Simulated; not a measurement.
# CaSe (Fm-3m): thermal expansion from first principles, part 2 of 4

Aim: the lattice, expansion, heat capacity and bulk modulus of CaSe as it warms.

Experimental results on record:
- heat capacity C_P per formula unit 48.1 J/mol/K near room temperature (given in “High-Throughput Prediction of Finite-Temperature Properties using the Quasi-Harmonic Approximation”, 2016, arXiv:1603.06924)

DFT LDA, scalar-relativistic, plane waves, PAW.

So far. Step 2 (Probe on a coarse mesh): The start is under -3.1 GPa at this level and looks like an insulator or semiconductor on this mesh. The relaxed cell has a = 5.791 Å (conventional setting).

The database entry behind the starting cell differs from later determinations by our own check (0.1 to 0.3 % short, probably kX units), so it need not match the best structure at ambient conditions.

## Step 4: Tight relaxation

The relaxation is repeated with tighter thresholds on force and stress, since phonons are sensitive to what is left; a change of mesh or smearing in the input moves the cell too.

input.yaml

```yaml
crystal:
  lattice:
    - [0.0, 2.8956489103, 2.8956489103]
    - [2.8956489103, 0.0, 2.8956489103]
    - [2.8956489103, 2.8956489103, 0.0]
  atoms:
    - { symbol: Ca, position: [0.0, 0.0, 0.0] }
    - { symbol: Se, position: [0.5, 0.5, 0.5] }
kpoints:
  mp_grid: { grid: [8, 8, 8] }
hamiltonian:
  xc: lda
scf:
  occupations: { method: fixed }
output:
  forces: true
  stress: true
  eigenvalues: true
  write_density: true
  write_potential: true
  elf: true
  volumetric_format: npy
relax:
  adjacent_minimum: "off"
  f_tol: 0.001
  max_steps: 60
  cell: { stress_tol: 0.01 }
```

Launch:

```console
$ dft run input.yaml --threads 4 --pin off --max-ram 8192MiB --backend cpu --events-out ev --progress --plain --runs-dir out
```

Numbers of over 12 decimals in the logs are rounded to 6 here.

The log of the run:

```text
[...]
Crystal: 2 atoms, lattice volume = 48.559 Å³
Basis set: ecut = 420 eV, 941 PW (Γ)
Bands: 17, of which v1, the nominal top of the filled ones, is band 13 counted from 1 (12 counted from 0)
Symmetry: 48 space group operations
[...]
k-points: 29 of 512
[...]
SCF iter   1: F=—  HF=-7160.093317 eV  |F-HF|=—  |Δ(HF+E_count)|=         —  Δρ=4.88e-3  dr2=5.57e-3  ethr=1.77e-3  ⟨swp⟩=4.2  Hψ=2370  notcnv=0  defer=18
[...]
SCF iter   6: F=-7160.091855 eV  HF=-7160.091855 eV  |F-HF|=1.71e-9  |Δ(HF+E_count)|=   1.73e-9  Δρ=3.51e-6  dr2=3.51e-9  ethr=1.24e-10  ⟨swp⟩=7.4  Hψ=3542  notcnv=0
SCF 1 converged in 6 iterations: F = -7160.091855 eV  dr2 = 3.51e-9
[...]
relax step   1: F+E_penalty+E_count = -7160.09185451 eV  Δ(F+E_penalty+E_count) = +0.000e0 eV  max|allowed force component| = 1.290e-30 eV/Å  Δτ_max = 0.0000 Å  P = -0.007 GPa  Ω = 48.559 Å³  (6 SCF iters, dr2 threshold 1.00e-7 eV, accepted)
[...]
SCF iter   6: F=-7160.091855 eV  HF=-7160.091855 eV  |F-HF|=1.82e-12  |Δ(HF+E_count)|=    0.00e0  Δρ=6.51e-9  dr2=2.25e-14  ethr=1.00e-12  ⟨swp⟩=4.0  Hψ=1665  notcnv=0
SCF 2 converged in 6 iterations: F = -7160.091855 eV  dr2 = 2.25e-14
relax step   2: F+E_penalty+E_count = -7160.09185451 eV  Δ(F+E_penalty+E_count) = -1.360e-9 eV  max|allowed force component| = 7.560e-31 eV/Å  Δτ_max = 0.0000 Å  P = -0.007 GPa  Ω = 48.559 Å³  stress off target by 6.78e-3 GPa  SCF on the basis re-selected at this cell (its energy is not comparable with the rows above)  (6 SCF iters)
basis re-selected at this cell: Δ(F+E_penalty+E_count) = -1.360e-9 eV, ΔP = -0.000 GPa vs the last step (what re-selecting the basis moved, of the pressure what is left beyond the Pulay correction that the steps carried, after the strain that the cell walked since its last selection, with what the two solves' SCF thresholds leave and, on support functions, any second-order correction that the steps lacked; it is no m [...]
SCF converged after 6 iterations
Free energy (F): -7160.091855 eV
[...]
Internal energy: -7160.091855 eV  (E = F + TS)
E sigma→0 (E₀):  -7160.091855 eV
Fermi energy:    7.567050 eV
[...]
--- Stress (GPa, compression-positive) ---
       -0.006785      -0.000000      -0.000000
        0.000000      -0.006785       0.000000
       -0.000000      -0.000000      -0.006785
  P = ⅓ Tr σ = -0.0068 GPa (-0.068 kbar)
--- Band table (eV; the first three rows and the last of 29) ---
  k-point 0: bands = [... 9 lower, -4.5289, 7.5671, 7.5671, 7.5671, 11.0083, 11.0904, 11.0904, 11.0904]
  k-point 1: bands = [... 9 lower, -4.4191, 6.7222, 7.2846, 7.2846, 11.0628, 11.3229, 11.3229, 11.9909]
  k-point 2: bands = [... 9 lower, -4.1400, 5.3779, 6.7584, 6.7584, 11.1725, 11.8860, 11.8860, 13.3284]
  k-point 28: bands = [... 9 lower, -3.7646, 5.4153, 5.4153, 5.7160, 11.8761, 11.8761, 12.8477, 13.4152]
--- Relaxed structure (1 steps of the walk, 1 accepted, 1 SCFs on fresh bases) ---
[...]
cell:  # Å, volume = 48.5588 Å³
    - [0.0, 2.8956489103, 2.8956489103]
    - [2.8956489103, 0.0, 2.8956489103]
    - [2.8956489103, 2.8956489103, 0.0]
  atoms:
    - { symbol: Ca, position: [0.0, 0.0, 0.0] }
    - { symbol: Se, position: [0.5, 0.5, 0.5] }
```

Elapsed: 1.1 s, on 4 threads of Arm Neoverse V1, shared host; peak memory 0.32 GiB.

Little changed from the start: no atom moved by 0.005 Å and no cell edge by 0.1 %.

This step gave:

```
pressure : -0.006785 GPa
```

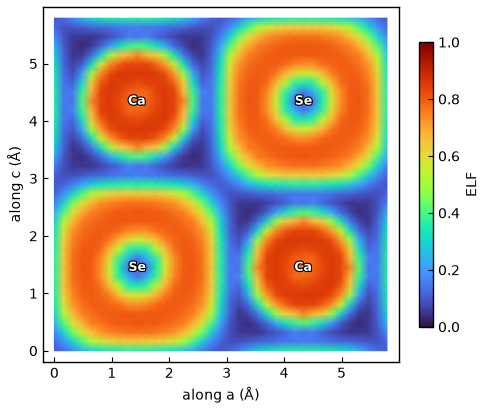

ELF in the ac plane of the conventional cell at fractional y = 0.000, with atoms of Ca and Se within 0.2 Å of it. It is the smooth field of the valence electrons, not physical close to the nuclei. The map starts off the cell's origin, so that atoms lie inside it.

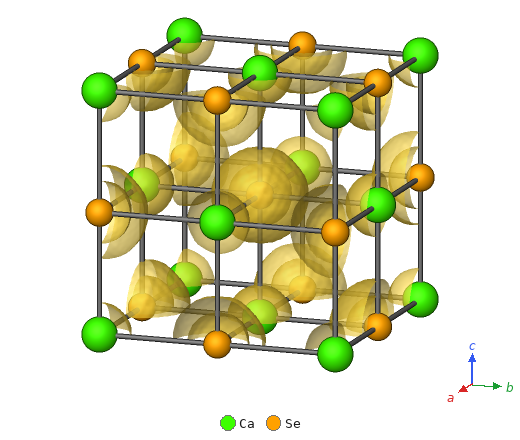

Surface of ELF = 0.78.

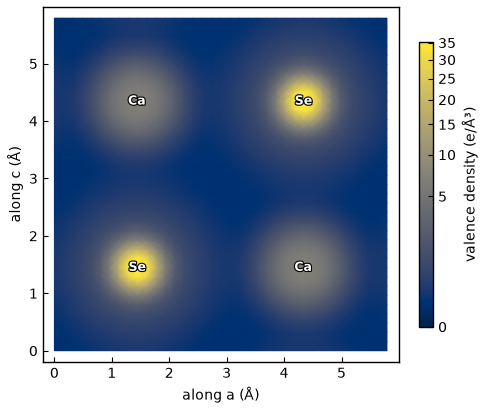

Valence density in the ac plane of the conventional cell at fractional y = 0.000, with atoms of Ca and Se within 0.2 Å of it. It is the smooth field of the valence electrons, not physical close to the nuclei. The map starts off the cell's origin, so that atoms lie inside it. The colour scale is stretched toward low values.

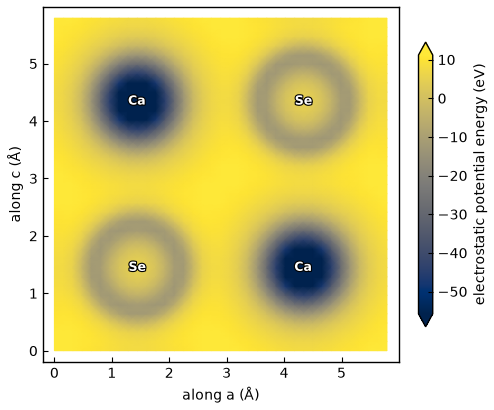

Electrostatic potential energy in the ac plane of the conventional cell at fractional y = 0.000, with atoms of Ca and Se within 0.2 Å of it. With pseudopotentials it is smooth inside the atoms' cores, unlike the true potential. The map starts off the cell's origin, so that atoms lie inside it.

The residual pressure is -0.0068 GPa, small enough for phonons.

## Step 5: Phonons on strained cells, cutoff 487.2 eV, k-mesh 8×8×8

Thermal expansion follows from how the free energy of the vibrations (and of the electrons in a metal) changes with strain, so the program makes strained cells, their phonons and a fit in one run.

input.yaml, the sections that differ from step 4:

```yaml
output:
  eigenvalues: true
phonons:
  method: dfpt
  qmesh: [2, 2, 2]
  temperatures: { t_max: 800.0, t_step: 50 }
  thermal_expansion: {}
# crystal, kpoints, hamiltonian, scf: as in step 4
# relax: removed
```

The log of the run:

```text
[...]
Crystal: 2 atoms, lattice volume = 48.559 Å³
Basis set: ecut = 487.2 eV, 1243 PW (Γ), exchange–correlation on 60×60×60 points (8 copies of the dense FFT grid, shifted against one another)
Bands: 17, of which v1, the nominal top of the filled ones, is band 13 counted from 1 (12 counted from 0)
Symmetry: 48 space group operations
[...]
k-points: 29 of 512
[...]
SCF iter   1: F=—  HF=-7160.094136 eV  |F-HF|=—  |Δ(HF+E_count)|=         —  Δρ=4.93e-3  dr2=5.64e-3  ethr=1.77e-3  ⟨swp⟩=4.1  Hψ=2380  notcnv=0  defer=20
[...]
SCF iter   8: F=-7160.092651 eV  HF=-7160.092651 eV  |F-HF|=0.00e0  |Δ(HF+E_count)|=  9.09e-12  Δρ=6.09e-8  dr2=4.85e-13  ethr=1.00e-12  ⟨swp⟩=6.8  Hψ=2509  notcnv=0
SCF 1 converged in 8 iterations: F = -7160.092651 eV  dr2 = 4.85e-13
[...]
relax step   1: F+E_penalty+E_count = -7160.09265144 eV  Δ(F+E_penalty+E_count) = +0.000e0 eV  max|allowed force component| = 5.916e-31 eV/Å  Δτ_max = 0.0000 Å  (8 SCF iters, accepted)
SCF converged after 8 iterations
Free energy (F): -7160.092651 eV
[...]
Internal energy: -7160.092651 eV  (E = F + TS)
E sigma→0 (E₀):  -7160.092651 eV
Fermi energy:    7.566959 eV
[...]
--- Stress (GPa, compression-positive) ---
       -0.006970       0.000000      -0.000000
       -0.000000      -0.006970      -0.000000
       -0.000000      -0.000000      -0.006970
  P = ⅓ Tr σ = -0.0070 GPa (-0.070 kbar)
--- Band table (eV; the first three rows and the last of 29) ---
  k-point 0: bands = [... 9 lower, -4.5289, 7.5670, 7.5670, 7.5670, 11.0081, 11.0902, 11.0902, 11.0902]
  k-point 1: bands = [... 9 lower, -4.4191, 6.7221, 7.2845, 7.2845, 11.0626, 11.3228, 11.3228, 11.9908]
  k-point 2: bands = [... 9 lower, -4.1399, 5.3778, 6.7583, 6.7583, 11.1724, 11.8859, 11.8859, 13.3283]
  k-point 28: bands = [... 9 lower, -3.7646, 5.4153, 5.4153, 5.7159, 11.8760, 11.8760, 12.8476, 13.4150]
── thermal expansion: 3 new cells, 3 in all ──
thermal expansion: relaxation of cell 2
thermal expansion: relaxation of cell 3
── thermal expansion: 2 new cells, 5 in all ──
thermal expansion: relaxation of cell 4
thermal expansion: lower-state search of cell 4
thermal expansion: phonons of cell 4
thermal expansion: relaxation of cell 5
thermal expansion: phonons of cell 5
── thermal expansion: 5 new cells, 10 in all ──
thermal expansion: relaxation of cell 6
thermal expansion: relaxation of cell 7
thermal expansion: relaxation of cell 8
thermal expansion: relaxation of cell 9
thermal expansion: relaxation of cell 10
thermal expansion: phonons of cell 6
thermal expansion: phonons of cell 7
WARN: thermal expansion: narrow_supercell: the supercell is narrow for a crystal that has a band gap and may be polar, so the expansion can be far off: type phonons.supercell or phonons.qmesh [3, 3, 3] or more in a new run
--- Relaxed structure (1 steps of the walk, 1 accepted, 0 SCFs on fresh bases) ---
  F+E_penalty+E_count = -7160.09265144 eV   max|allowed force component| = 5.916e-31 eV/Å
  atoms:
    - { symbol: Ca, position: [0.0, 0.0, 0.0] }
    - { symbol: Se, position: [0.5, 0.5, 0.5] }
--- Thermal expansion: 10 cells in 3 rounds, 0 GPa ---
  no lower state was reached at cell 4
  without vibrations: a 4.09490, b 4.09490, c 4.09490 Å, V 48.5529 Å³, B 57.28 GPa
  at 0 K: a 4.10215, b 4.10215, c 4.10215 Å, V 48.8114 Å³, B 56.47 GPa
  zero-point expansion: a +0.177, b +0.177, c +0.177, V +0.532 %
      T/K        a/Å        b/Å        c/Å       V/Å³ | expansion of a, b, c, V (1e-6/K)   | that of V in the mean from 25 °C | C_P, C_V (J/mol K of the cell) | B_T, B_S (GPa)
     0.00    4.10215    4.10215    4.10215    48.8114 |    0.00    0.00    0.00    0.00 |   29.22 |     0.000     0.000 |    56.47    56.47
   100.00    4.10369    4.10369    4.10369    48.8663 |    9.21    9.21    9.21   27.63 |   38.34 |    33.337    33.211 |    56.02    56.24
   200.00    4.10850    4.10850    4.10850    49.0382 |   13.25   13.25   13.25   39.76 |   41.82 |    45.163    44.650 |    54.96    55.60
   298.15    4.11414    4.11414    4.11414    49.2403 |   14.52   14.52   14.52   43.57 |       - |    48.345    47.441 |    53.84    54.87
   350.00    4.11728    4.11728    4.11728    49.3533 |   14.94   14.94   14.94   44.81 |   44.26 |    49.216    48.104 |    53.24    54.47
   450.00    4.12357    4.12357    4.12357    49.5798 |   15.56   15.56   15.56   46.69 |   45.40 |    50.335    48.810 |    52.05    53.67
   550.00    4.13011    4.13011    4.13011    49.8159 |   16.10   16.10   16.10   48.31 |   46.42 |    51.129    49.172 |    50.83    52.85
   650.00    4.13687    4.13687    4.13687    50.0611 |   16.63   16.63   16.63   49.89 |   47.38 |    51.798    49.380 |    49.58    52.01
   750.00    4.14387    4.14387    4.14387    50.3155 |   17.16   17.16   17.16   51.49 |   48.32 |    52.422    49.511 |    48.30    51.14
   800.00    4.14745    4.14745    4.14745    50.4463 |   17.44   17.44   17.44   52.33 |   48.80 |    52.729    49.558 |    47.65    50.70
  the static fit leaves 0.001 meV an atom of the energies and, of the stresses, 0.000 GPa of each cell's largest along a strain (root mean squares over the cells), whose Pulay part it has at -0.008 GPa
  vibrations' free energy: its fit passes through its cells
  the electrons' free energy at temperature is not in it: every band gap is over 0.83 eV
  free energies summed between the sampled wave vectors
  estimated error of the fitted expansion in any direction: up to 0.033e-6/K, at 700 K, with few degrees of freedom (an estimate, not a bound: it was exceeded on models of known expansion)
  by sums over the sampled wave vectors an expansion of the volume parts by up to 1.84e-6/K
  by a static energy of one degree less an expansion of the volume parts by up to 0.06e-6/K
  the FFT grids of the static calculations differ: 30 × 30 × 30, 32 × 32 × 32
  band gaps on the cells' k-points are 1.628 to 1.907 eV
  narrow_supercell: the supercell is narrow for a crystal that has a band gap and may be polar, so the expansion can be far off: type phonons.supercell or phonons.qmesh [3, 3, 3] or more in a new run
```

Run time: 2 min. Hardware: 4 threads; peak memory 0.7 GiB; 7.3 min of CPU time.

This step gave:

```
pressure                                         : -0.006970 GPa
volume expansion coefficient at 298 K            : 43.57 1e-6/K
C_P at 298 K                                     : 24.17 J/mol-atom/K
entropy at 298 K                                 : 34.51 J/mol-atom/K
isothermal bulk modulus at 298 K                 : 53.84 GPa
Grüneisen parameter at 298 K                     : 1.466
volume at 298 K                                  : 24.62 Å³/atom
principal linear expansion coefficients at 298 K : 14.52, 14.52, 14.52 1e-6/K
```

Strained cells of the study; zero-point energy where phonons were solved; the pressures are stresses at a fixed cutoff and can carry an offset from the finite basis. Expansion cells, by row:

```
cell  |a| (Å)  |b| (Å)  |c| (Å)  V (Å³/atom)  E - E_lowest (meV/atom)  pressure, compression positive (GPa)  gap (eV)  zero-point energy (meV/atom)
   1    4.095    4.095    4.095        24.28                        0                                -0.015     1.715                             -
   2    4.128    4.128    4.128        24.87                    2.461                                -1.317      1.78                             -
   3    4.063    4.063    4.063        23.71                    2.496                                 1.423     1.646                             -
   4    4.095    4.095    4.095        24.28                        0                                -0.019     1.715                         29.26
   5    4.116    4.116    4.116        24.65                    0.986                                -0.849     1.757                         28.57
   6    4.142    4.142    4.142        25.12                    4.938                                 -1.83     1.807                         27.71
   7    4.165    4.165    4.165        25.55                    10.93                                 -2.64      1.85                         26.95
   8    4.055    4.055    4.055        23.57                    3.915                                 1.803     1.628                             -
   9    4.075    4.075    4.075        23.92                    0.954                                 0.864     1.673                             -
  10    4.199    4.199    4.199        26.17                    23.15                                -3.684     1.907                             -
```

Quasi-harmonic; a, b, c are the run's own cell vectors. Expansion, by row:

```
T (K)  a (Å)  b (Å)  c (Å)  alpha (deg)  beta (deg)  gamma (deg)  cell volume (Å³/cell)  alpha_a (1e-6/K)  alpha_b (1e-6/K)  alpha_c (1e-6/K)  alpha_V (1e-6/K)  C_P (J/mol-atom/K)  C_V (J/mol-atom/K)  S (J/mol-atom/K)  B_T (GPa)  B_S (GPa)  Grueneisen  extrapolation  fit error (1e-6/K)
    0  4.102  4.102  4.102           60          60           60                  48.81                 0                 0                 0                 0                   0                   0                 0      56.47      56.47           -              0                   0
   50  4.102  4.102  4.102           60          60           60                  48.82              3.35              3.35              3.35             10.05               7.219               7.215             2.952      56.41      56.44       1.155              0                   0
  100  4.104  4.104  4.104           60          60           60                  48.87              9.21              9.21              9.21             27.63               16.67               16.61             11.26      56.02      56.24       1.372              0                   0
  150  4.106  4.106  4.106           60          60           60                  48.95             11.93             11.93             11.93              35.8               20.72               20.56              18.9      55.51      55.94       1.424              0                   0
  200  4.109  4.109  4.109           60          60           60                  49.04             13.25             13.25             13.25             39.76               22.58               22.32             25.15      54.96       55.6       1.446              0                0.01
  250  4.111  4.111  4.111           60          60           60                  49.14             14.02             14.02             14.02             42.06               23.58               23.22              30.3       54.4      55.23       1.458              0                0.01
298.1  4.114  4.114  4.114           60          60           60                  49.24             14.52             14.52             14.52             43.57               24.17               23.72             34.51      53.84      54.87       1.466              0                0.01
  300  4.114  4.114  4.114           60          60           60                  49.24             14.54             14.54             14.54             43.62               24.19               23.73             34.66      53.82      54.86       1.467              0                0.01
  350  4.117  4.117  4.117           60          60           60                  49.35             14.94             14.94             14.94             44.81               24.61               24.05             38.42      53.24      54.47       1.474              0                0.01
  400   4.12   4.12   4.12           60          60           60                  49.47             15.27             15.27             15.27              45.8               24.92               24.26             41.73      52.65      54.07        1.48              0                0.01
  450  4.124  4.124  4.124           60          60           60                  49.58             15.56             15.56             15.56             46.69               25.17               24.41             44.68      52.05      53.67       1.486              0                0.01
  500  4.127  4.127  4.127           60          60           60                   49.7             15.84             15.84             15.84             47.52               25.38               24.51             47.34      51.44      53.27       1.492              0                0.01
  550   4.13   4.13   4.13           60          60           60                  49.82              16.1              16.1              16.1             48.31               25.57               24.59             49.77      50.83      52.85       1.498              0                0.02
  600  4.133  4.133  4.133           60          60           60                  49.94             16.37             16.37             16.37              49.1               25.74               24.64                52      50.21      52.43       1.504              0                0.03
  650  4.137  4.137  4.137           60          60           60                  50.06             16.63             16.63             16.63             49.89                25.9               24.69             54.07      49.58      52.01        1.51              0                0.03
  700   4.14   4.14   4.14           60          60           60                  50.19             16.89             16.89             16.89             50.68               26.06               24.73             55.99      48.95      51.58       1.516              0                0.03
  750  4.144  4.144  4.144           60          60           60                  50.32             17.16             17.16             17.16             51.49               26.21               24.75              57.8       48.3      51.14       1.522              0                0.03
  800  4.147  4.147  4.147           60          60           60                  50.45             17.44             17.44             17.44             52.33               26.36               24.78             59.49      47.65       50.7       1.529              0                0.03
```

The expansion coefficient by temperature; values in 1e-6/K:

```
temperature (K)  volume  principal 1
              0       0            0
             50    10.1         3.35
            100    27.6         9.21
            150    35.8         11.9
            200    39.8         13.2
            250    42.1         14.0
            298    43.6         14.5
            300    43.6         14.5
            350    44.8         14.9
            400    45.8         15.3
            450    46.7         15.6
            500    47.5         15.8
            550    48.3         16.1
            600    49.1         16.4
            650    49.9         16.6
            700    50.7         16.9
            750    51.5         17.2
            800    52.3         17.4
```

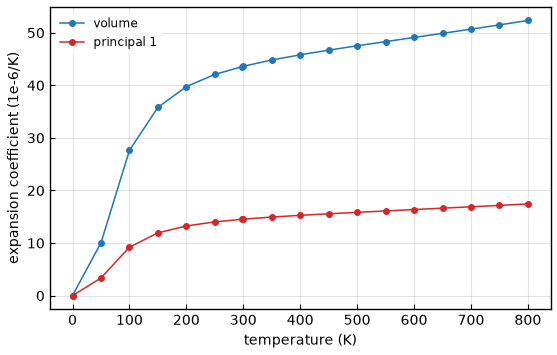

Expansion coefficient, plotted against temperature.

At 298 K the volume expansion is 43.6 × 10⁻⁶/K and B_T is 53.8 GPa. The log warns that this q-mesh is too narrow, so the figure can be far off. The program raised the cutoff to 487.2 eV by itself: with no cutoff typed, the study takes about 1.16 times the default for its relaxations and scales it with the volume for the phonons.

(Part 2 of 4 ends here.)

[Logs are printed without paths, hosts, clocks, repeated set-up lines and the standing remarks that a program may print on its own settings, such as how far it seeks lower states.]

[Hosts, paths, dates, database ids (printed as entryN), source tags and the programs' standing remarks are cut or masked in the printed files.]

[A step with changed settings may run another functional than the one named; its input shows which.]
